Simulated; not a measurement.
Single-point calculation of CH₅CuOS

CH₅CuOS, SMILES C[S][Cu-][OH2+], computed with RKS PBEsol-d3bjatm/def2-SVP.

The geometry comes from this level: PBE0-D4/def2-TZVP. Figures and captions count atoms from 1; the log counts them from 0 in places.

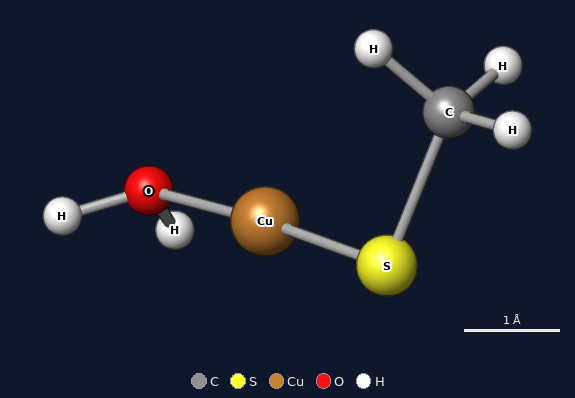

*The input geometry (ball-and-stick view, seen at a tilt). Sticks mark near contacts.*

Bond lengths as drawn: Cu–O 1.98 Å, Cu–S 2.11 Å, C–H 1.09 Å, C–S 1.82 Å and H–O 0.96 Å.

Input file:
```yaml
crystal:
  periodic: [false, false, false]
  atoms:
    - {symbol: C, position_ang: [0.254654, 1.677132, -1.299172]}
    - {symbol: S, position_ang: [1.448162, 0.640396, -0.394244]}
    - {symbol: Cu, position_ang: [0.250963, -0.769520, 0.623265]}
    - {symbol: O, position_ang: [-0.777227, -2.137302, 1.621684]}
    - {symbol: H, position_ang: [-0.319938, 1.099493, -2.023623]}
    - {symbol: H, position_ang: [-0.431275, 2.191701, -0.625874]}
    - {symbol: H, position_ang: [0.828872, 2.430374, -1.841940]}
    - {symbol: H, position_ang: [-0.672254, -2.088656, 2.577338]}
    - {symbol: H, position_ang: [-0.581966, -3.043608, 1.362555]}
basis:
  gaussian: {orbitals: def2-SVP, final_grid: {core_spheres: 20, valence_spheres: 16, degree: 47}}
hamiltonian: {xc: {name: PBEsol}, dispersion: d3bjatm}
output: {forces: true}
```

Hardware: 4 threads of Arm Neoverse V2, 23 GiB of memory available, shared host.

Launched with:
```bash
dft run in.yaml --threads 4 --pin off --events-out ev --progress --plain --max-ram 10444MiB
```

The program's output:
```
Functional definition: PBEsol
  name "PBEsol"
  cite "Perdew et al., Phys. Rev. Lett. 100, 136406 (2008) doi:10.1103/PhysRevLett.100.136406"
  cite "Perdew, Burke & Ernzerhof, Phys. Rev. Lett. 77, 3865 (1996) doi:10.1103/PhysRevLett.77.3865"
  parent pbesol
  exchange = pbesol_x
  correlation = pbesol_c
1180 factors; their error is unknown
mean field evaluation 1: about -58540.2836 eV, gradient 7.1e1 eV
mean field evaluation 2: about -58423.1082 eV, gradient 2.7e2 eV
mean field evaluation 4: about -58550.1904 eV, gradient 9.4e0 eV
mean field evaluation 8: about -58550.3338 eV, gradient 1.8e-1 eV
mean field evaluation 16: about -58550.2806 eV, gradient 1.3e-3 eV
mean field -58550.28060062 eV, -2151.6831252670 hartree, gradient 3.4e-5 eV, S^2 0.000000; 0 other end points of the search recorded, 0 dependent functions left out
the calculation of the forces begins
reference -58550.28065888 eV, -2151.6831274081 hartree; 32, 32 occupied and 70, 70 virtual orbitals, 1180 factors
Total energy: -58550.35151991 eV, -2151.6857315029 hartree
Atom 0 at     0.254654     1.677132    -1.299172 Å, force     0.267392    -0.381406     0.319450 eV/Å
Atom 1 at     1.448162     0.640396    -0.394244 Å, force     0.140395    -0.282074     0.232834 eV/Å
Atom 2 at     0.250963    -0.769520     0.623265 Å, force    -0.100272    -0.091407     0.064580 eV/Å
Atom 3 at    -0.777227    -2.137302     1.621684 Å, force    -0.144306     0.977185    -0.779191 eV/Å
Atom 4 at    -0.319938     1.099493    -2.023623 Å, force    -0.381439    -0.317525    -0.470592 eV/Å
Atom 5 at    -0.431275     2.191701    -0.625874 Å, force    -0.448893     0.348035     0.380912 eV/Å
Atom 6 at     0.828872     2.430374    -1.841940 Å, force     0.335308     0.454779    -0.328991 eV/Å
Atom 7 at    -0.672254    -2.088656     2.577338 Å, force     0.130722     0.017944     0.763481 eV/Å
Atom 8 at    -0.581966    -3.043608     1.362555 Å, force     0.201092    -0.725531    -0.182482 eV/Å
Dipole moment:    -0.693052    -1.021457     0.750708 e Å
```

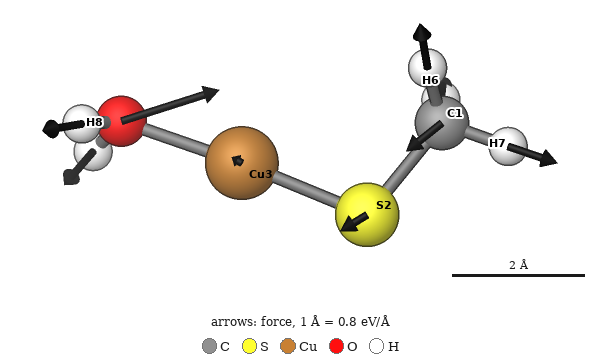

*Forces on the atoms as black arrows (ball-and-stick view, seen at a tilt; atoms are numbered from 1 in the order of the input).*

The largest act on O4 (1.26 eV/Å); H8, H9 (0.77 eV/Å); H5, H6 (0.68 eV/Å); H7 (0.65 eV/Å), among others. The geometry is not a stationary point of this energy.

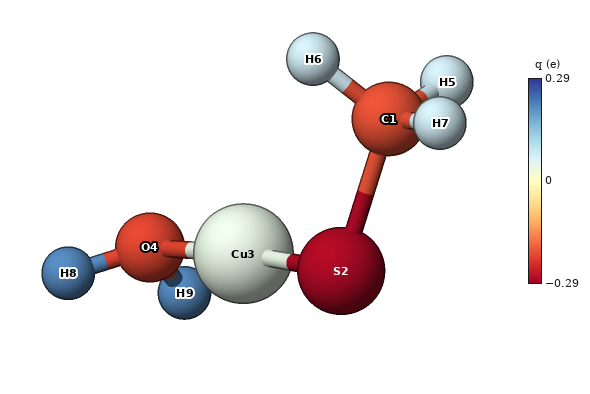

*Mulliken charges, as the colour of each atom (ball-and-stick view, seen at a tilt; atoms are numbered from 1 in the order of the input; Mulliken charges depend strongly on the basis).*

By element: C −0.20, S −0.28, Cu +0.04, O −0.21 and H +0.07 to +0.21 e.

Summary:

- outcome: converged
- total energy: −58550.3515 eV
- mean-field energy: −58550.2807 eV
- dispersion energy: −0.0709 eV
- SCF solution under orbital rotations: stable
- largest force (length of the vector): 1.258 eV/Å
- dipole moment: 6.94 D
- wall time: 1.6 s (CPU time 6.1 s)
- peak memory: 0.17 GiB
